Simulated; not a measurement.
## Sn4SeS3: single-point calculation

Sn4SeS3 (P4/mmm, 8 atoms in the cell), computed with DFT, PBE, plane waves, PAW, no spin polarisation.

The structure was made by a generator, so it may or may not be a known phase. Figures and captions count atoms from 1; the log counts them from 0 in places.

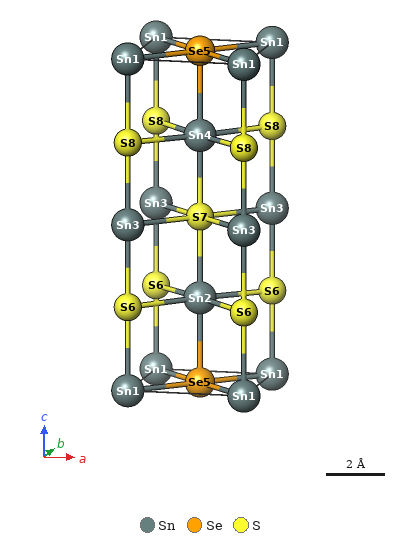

Figure 1. The input geometry (ball-and-stick view of the cell of the calculation, seen slightly off an axis; atoms are numbered from 1 in the order of the input). Near neighbours in the crystal (not all of them lie inside the picture): Sn has 2 S at 2.97 Å and 4 Se at 2.95 Å; Sn has 5 S at 2.89 to 2.95 Å and 1 Se at 3.01 Å; Sn has 6 S at 2.93 to 2.95 Å; Se has 6 Sn at 2.95 to 3.01 Å; S has 6 Sn at 2.89 to 2.97 Å.

### Input file
```yaml
crystal:
  lattice:
    - [4.1759824911, 0.0, 0.0]
    - [0.0, 4.1759824911, 0.0]
    - [0.0, 0.0, 11.806664841]
  atoms:
    - { symbol: Sn, position: [0.0, 0.0, 0.0] }
    - { symbol: Sn, position: [0.5, 0.5, 0.2552611524] }
    - { symbol: Sn, position: [0.0, 0.0, 0.5] }
    - { symbol: Sn, position: [0.5, 0.5, 0.7447388476] }
    - { symbol: Se, position: [0.5, 0.5, 0.0] }
    - { symbol: S, position: [0.0, 0.0, 0.2518753205] }
    - { symbol: S, position: [0.5, 0.5, 0.5] }
    - { symbol: S, position: [0.0, 0.0, 0.7481246795] }
basis:
  ecutwfc: "400 eV"
kpoints:
  mp_grid: { grid: [8, 8, 4] }
hamiltonian:
  xc: pbe
scf:
  occupations: { method: gaussian, width: 0.02 }
output:
  forces: true
  eigenvalues: true
  stress: true
```

Launch command:
```bash
dft run input.yaml --threads 1 --pin off --max-ram 2560MiB --backend cpu --events-out ev --progress --plain --runs-dir out
```

### Output
```
Warning: basis.ecutwfc = 400 eV is below the records' recommended 420 eV, and the density's cutoff is lower with it unless basis.ecutrho_ratio is high enough to keep the records' density cutoff: compare with a run at a higher cutoff
Engine: dft, x86_64-unknown-linux-gnu
Pseudopotentials: kind: paw
Pseudopotential: Sn, paw, valence charge 14, recommended cutoff 420 eV (normal), Sn.paw
Pseudopotential: Se, paw, valence charge 16, recommended cutoff 420 eV (normal), Se.paw
Pseudopotential: S, paw, valence charge 6, recommended cutoff 420 eV (normal), S.paw
Functional definition: PBE
  parameter kappa = 0.804
  parameter beta = 0.06672455060314922
  exchange = pbe_x(kappa = kappa, mu = beta*pi^2/3)
  correlation = pbe_c(beta = beta)
Crystal: 8 atoms, lattice volume = 205.894 Å³
Basis set: ecut = 400 eV, 3775 PW (Γ), exchange–correlation on 60×60×160 points (8 copies of the dense FFT grid, shifted against one another)
Bands: 54, of which v1, the nominal top of the filled ones, is band 45 counted from 1 (44 counted from 0)
Symmetry: 16 space group operations
Space group: P4/mmm (ITA 123), of the structure as read, at distance tolerance 5.9e-5 Å
k-points: 45 of 256
Non-local potential: Sn, projectors of the file, l = 0: 2, l = 1: 2, l = 2: 2, l = 3: 2
Non-local potential: Se, projectors of the file, l = 0: 2, l = 1: 2, l = 2: 3, l = 3: 1
Non-local potential: S, projectors of the file, l = 0: 2, l = 1: 2, l = 2: 2
PAW form: soft (Blöchl's): semilocal exchange-correlation on the pseudo side does not see the compensation charge
PAW one-centre angular grid: Sn, 590 points (default); XC on 64 Gauss nodes
PAW one-centre angular grid: Se, 590 points (default); XC on 64 Gauss nodes
PAW one-centre angular grid: S, 110 points (default); XC on 64 Gauss nodes
Initial density: superposition of atomic densities (neutral atoms: chi_scale 0, normalization atom), corrected by the library's trained network
Initial wavefunctions: pseudopotential atomic-orbital guess
Functional: x = pbe(κ = 0.804, μ = 0.2195149727645171), c = pbe(β = 0.06672455060314922)
SCF iter   1: F=—  HF=-32275.391395 eV  |F-HF|=—  |Δ(HF+E_count)|=         —  Δρ=7.68e-4  dr2=4.52e-3  ethr=1.77e-3  ⟨swp⟩=6.6  Hψ=9587  notcnv=0
preconditioner: auto → Resta (q_TF=auto, 2.377 Å⁻¹)  ε∞=3.0  [insulator: Δε(μ)=0.149 eV  Ē_g=16.233 eV  σ=0.020 eV  W_gap=1.00  n_scr=48 (ndim 8)  ℏωp=23.1 eV  f_vac=0.001  D(μ)=0.00/eV (n_scr^D=0)  ε∞_Penn≈3.0]
SCF iter   2: F=—  HF=-32275.388284 eV  |F-HF|=—  |Δ(HF+E_count)|=   3.11e-3  Δρ=5.28e-4  dr2=7.18e-4  ethr=5.03e-6  ⟨swp⟩=2.3  Hψ=5096  notcnv=0  defer=100
SCF iter   3: F=—  HF=-32275.388285 eV  |F-HF|=—  |Δ(HF+E_count)|=   1.74e-6  Δρ=2.08e-4  dr2=1.32e-4  ethr=7.97e-7  ⟨swp⟩=3.0  Hψ=4321  notcnv=0  defer=67
automatic band count: iteration 3 solves 53 bands in place of 54: the levels show a gap, and the empty bands left out lie too high to hold charge; the band table lists the bands solved (type scf.n_extra_bands for more)
SCF iter   4: F=—  HF=-32275.388319 eV  |F-HF|=—  |Δ(HF+E_count)|=   3.34e-5  Δρ=5.76e-5  dr2=7.68e-6  ethr=1.47e-7  ⟨swp⟩=2.0  Hψ=3017  notcnv=0  defer=67
SCF iter   5: F=—  HF=-32275.388579 eV  |F-HF|=—  |Δ(HF+E_count)|=   2.60e-4  Δρ=1.22e-5  dr2=5.82e-7  ethr=8.53e-9  ⟨swp⟩=2.0  Hψ=3869  notcnv=0  defer=67
SCF iter   6: F=-32275.388579 eV  HF=-32275.388579 eV  |F-HF|=4.83e-8  |Δ(HF+E_count)|=   3.25e-7  Δρ=4.55e-6  dr2=4.83e-8  ethr=1.11e-10  ⟨swp⟩=9.0  Hψ=11079  notcnv=0
SCF 1 converged in 6 iterations: F = -32275.388579 eV  dr2 = 4.83e-8
  greatest PAW one-centre occupation: 1.000 electrons in one spin orbital (limit 2), on the Se atom at site 4 (counted from 0), in its partial waves of l = 2
```

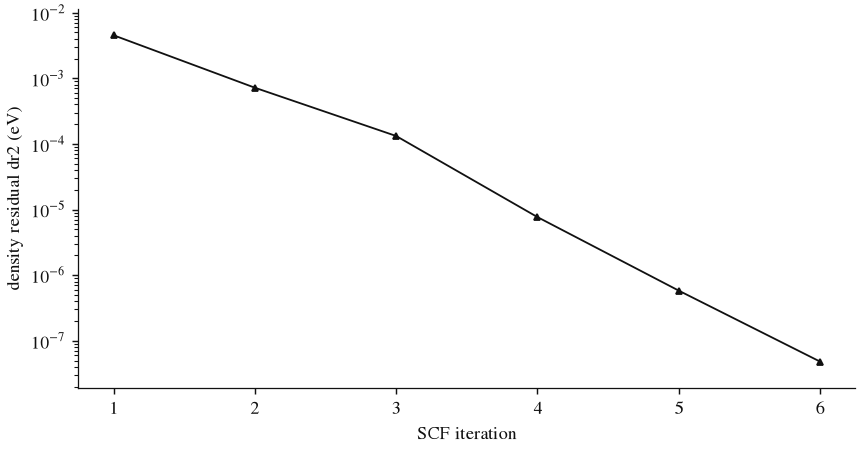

Figure 2. Convergence of the self-consistent field: density residual dr2 against the SCF iteration. The residual falls at every step.

```
SCF converged after 6 iterations
Free energy (F): -32275.388579 eV
Harris-Foulkes:  -32275.388579 eV  (|F-HF|=4.83e-8)
Internal energy: -32275.388579 eV  (E = F + TS)
E sigma→0 (E₀):  -32275.388579 eV
Fermi energy:    8.657081 eV
--- Per-component energies (eV) ---
  E_band       = -809.159211
  E_kinetic    = 1173.931074
  E_local      = -7195.602251  (includes V_loc(G=0)·N_el)
  E_nonlocal   = -642.038592
  E_hartree    = 3895.016642
  E_xc         = -1928.282348
  E_vxc        = -745.817704  (∫ρ·V_xc dr)
  E_paw        = -20240.625875  (= ΣΔE_a)
  E_vpaw       = -1189.668146  (= ΣTr[D̂ρ^β])
  E_aug_tail   = -0.000424  (compensation charges beyond the density's cutoff)
  E_ewald      = -7337.786804
  E_smearing   = -0.000000  (= −TS)
  E_closure    = 0.000000  (closes the sum)
  Σ components = -32275.388579   (vs F -32275.388579, Δ=0.00e0)
--- Forces (eV/Å), atoms counted from 1 ---
  atom   1  Sn     0.00000000     0.00000000     0.00000000
  atom   2  Sn     0.00000000     0.00000000     0.00277859
  atom   3  Sn    -0.00000000     0.00000000     0.00000000
  atom   4  Sn     0.00000000     0.00000000    -0.00277859
  atom   5  Se     0.00000000    -0.00000000     0.00000000
  atom   6  S     -0.00000000     0.00000000     0.00646207
  atom   7  S      0.00000000    -0.00000000     0.00000000
  atom   8  S      0.00000000     0.00000000    -0.00646207
  max |Σ_I F_I| component: 8.67e-19 eV/Å
--- Stress (GPa, compression-positive) ---
        0.013229       0.000000       0.000000
        0.000000       0.013229       0.000000
        0.000000       0.000000      -0.008741
  P = ⅓ Tr σ = 0.0059 GPa (0.059 kbar)
--- Band table (eV; the first three rows and the last of 45) ---
  k-point 0: bands = ["-39.2708", "-39.2688", "-39.2628", "-39.2628", "-39.2628", "-13.2864", "-13.2773", "-13.2681", "-13.2641", "-13.2641", "-13.2233", "-13.2214", "-13.2205", "-13.2204", "-13.2055", "-13.2055", "-13.2048", "-13.2048", "-13.2018", "-13.2017", "-13.1599", "-13.1459", "-13.1389", "-13.1389", "-13.1363", "-5.3950", "-4.9172", "-4.6316", "-4.0158", "1.9757", "2.0684", "2.5461", "2.8666", "3.4700", "4.6657", "4.6657", "5.2742", "5.2742", "5.3150", "5.3150", "6.0117", "6.0322", "6.0322", "6.6651", "6.7512", "10.4427", "10.5717", "11.5482", "12.4175", "12.5414", "12.8267", "12.8267", "12.8857"]
  k-point 1: bands = ["-39.2708", "-39.2688", "-39.2628", "-39.2628", "-39.2628", "-13.2864", "-13.2772", "-13.2681", "-13.2641", "-13.2641", "-13.2239", "-13.2209", "-13.2205", "-13.2203", "-13.2058", "-13.2058", "-13.2044", "-13.2044", "-13.2019", "-13.2017", "-13.1599", "-13.1459", "-13.1389", "-13.1389", "-13.1363", "-5.3640", "-5.0368", "-4.4861", "-4.0734", "1.8608", "2.1416", "2.3783", "3.2452", "3.4793", "4.7077", "4.7077", "5.0479", "5.0479", "5.5558", "5.5595", "5.5595", "5.9718", "5.9718", "6.3305", "7.3971", "10.0988", "11.5524", "11.6070", "12.0725", "12.2652", "12.7420", "12.7420", "12.8604"]
  k-point 2: bands = ["-39.2708", "-39.2688", "-39.2628", "-39.2628", "-39.2628", "-13.2864", "-13.2771", "-13.2681", "-13.2641", "-13.2641", "-13.2243", "-13.2206", "-13.2206", "-13.2203", "-13.2061", "-13.2061", "-13.2042", "-13.2042", "-13.2020", "-13.2016", "-13.1599", "-13.1459", "-13.1389", "-13.1389", "-13.1363", "-5.3140", "-5.1418", "-4.3241", "-4.1811", "1.8894", "1.9078", "2.7662", "2.8266", "4.4215", "4.4499", "4.7963", "4.7963", "4.8883", "4.8883", "5.7731", "5.7731", "5.8288", "5.8288", "6.8761", "7.1505", "10.8563", "11.0482", "11.7777", "11.7877", "12.5571", "12.7265", "12.7265", "12.7643"]
  k-point 44: bands = ["-39.2708", "-39.2686", "-39.2628", "-39.2628", "-39.2627", "-13.2945", "-13.2692", "-13.2692", "-13.2645", "-13.2612", "-13.2274", "-13.2218", "-13.2122", "-13.2107", "-13.2107", "-13.2071", "-13.2071", "-13.2071", "-13.1955", "-13.1955", "-13.1640", "-13.1432", "-13.1424", "-13.1424", "-13.1196", "-4.2753", "-4.0571", "-3.9016", "-3.8982", "1.8830", "1.9383", "1.9488", "2.0036", "3.0533", "3.0533", "3.0695", "3.0695", "4.2826", "4.2826", "4.3692", "4.3692", "5.7938", "5.8258", "5.9597", "6.0419", "11.8209", "11.9840", "11.9850", "11.9850", "12.0262", "12.0262", "12.0686", "12.1079"]
```

### Key numbers

- outcome: converged
- space group (tolerance 0.01 Å): P4/mmm (123)
- electrons treated: 90
- free energy: −32275.3886 eV
- Fermi energy: 8.657 eV
- gap on the k-point mesh: 0.13 eV
- pressure: 0.01 GPa
- largest force (length of the vector): 0.006 eV/Å
- hardware: 1 thread of Intel Xeon @ 2.50GHz (Skylake/Cascade Lake), 12 GiB of memory available, shared host
- wall time: 23 s
- peak memory: 0.7 GiB

Settings chosen away from the usual ones: basis.ecutwfc set to 400 eV (from 420). These settings are looser than, or depart from, a standard set-up, so the numbers are not reference values for this system. The program warns: the cutoff is below the recommended one.
